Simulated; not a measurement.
# Lattice vibrations of LiBr along high-symmetry lines

LiBr (space group Fm3̄m, No. 225), a = 5.379 Å. Frequencies computed with PBE+D3(BJ) in Quantum ESPRESSO and phonopy from the forces in 3 × 3 × 3 supercells with displaced atoms (a plane-wave cutoff of 612 eV and 6 × 6 × 6 k-points for the unit cell), at the computed lattice constants. The density of states beside it is slightly smoothed.

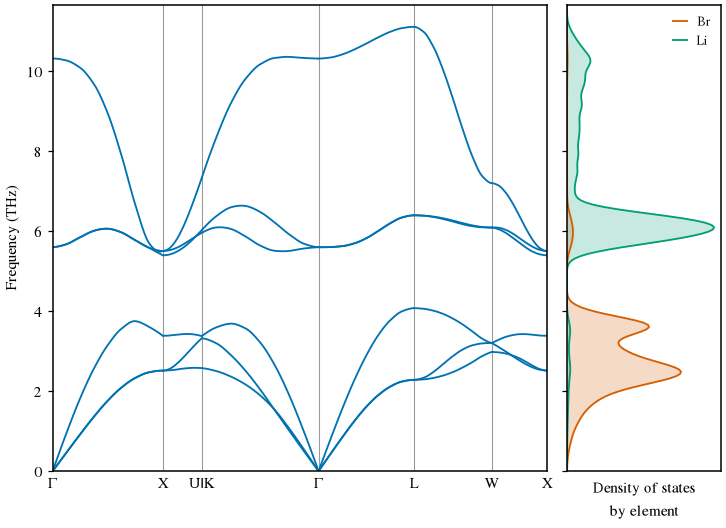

The primitive cell holds two atoms, which makes six branches: three acoustic ones and three optical ones. The highest frequency on these lines is 11.12 THz, at L. Between 4.08 and 5.40 THz there are no modes; this gap parts the acoustic from the optical branches. Br has most of the kinetic energy under the gap (about 95 %), Li over it (about 95 %). Half of the modes lie below 4.08 THz, and the density of states is highest near 6.12 THz. With these modes the heat capacity at 300 K is 94 % of the Dulong–Petit value. The zero-point energy comes to 30.3 meV per atom. Close to Γ the long-range electric field of the longitudinal optical vibrations matters: towards X the highest mode starts at 10.32 THz, while without that field no zone-centre mode would lie above 5.60 THz.

Wall times in the study that this comes from, which may hold more runs than are used here (PBE+D3(BJ), LiBr, cutoff 45 Ry), on shared hosts:

| program | run | atoms | k-mesh | supercell | hardware | runs | wall time |
| --- | --- | --- | --- | --- | --- | --- | --- |
| Quantum ESPRESSO's pw.x | SCF | 2 | 6×6×6 | – | 4 MPI ranks of Intel Xeon Platinum 8488C (Sapphire Rapids) | 1 | 3.1 s |
| Quantum ESPRESSO's pw.x | cell relaxation | 2 | 8×8×8 | – | 4 MPI ranks of Intel Xeon Platinum 8488C (Sapphire Rapids) | 1 | 16 s |
| Quantum ESPRESSO's pw.x | SCF | 2 | 8×8×8 | – | 4 MPI ranks of Intel Xeon Platinum 8488C (Sapphire Rapids) | 1 | 3.5 s |
| Quantum ESPRESSO's d3hess.x | Hessian of the dispersion term | 2 | 8×8×8 | – | 1 thread of Intel Xeon Platinum 8488C (Sapphire Rapids) | 1 | 2.1 s |
| Quantum ESPRESSO's ph.x | phonons by linear response | 2 | 8×8×8 | – | 4 MPI ranks of Intel Xeon Platinum 8488C (Sapphire Rapids) | 1 | 33 s |
| Quantum ESPRESSO's pw.x | SCF | 54 in the unit cell | 2×2×2 | 3×3×3 | 2 MPI ranks of Intel Xeon Platinum 8488C (Sapphire Rapids) | 2 | 22 min each |

Each time is that of one step. Some steps read the files of earlier runs, which need not all be listed here.

[This study's Quantum ESPRESSO runs used version 7.5.]
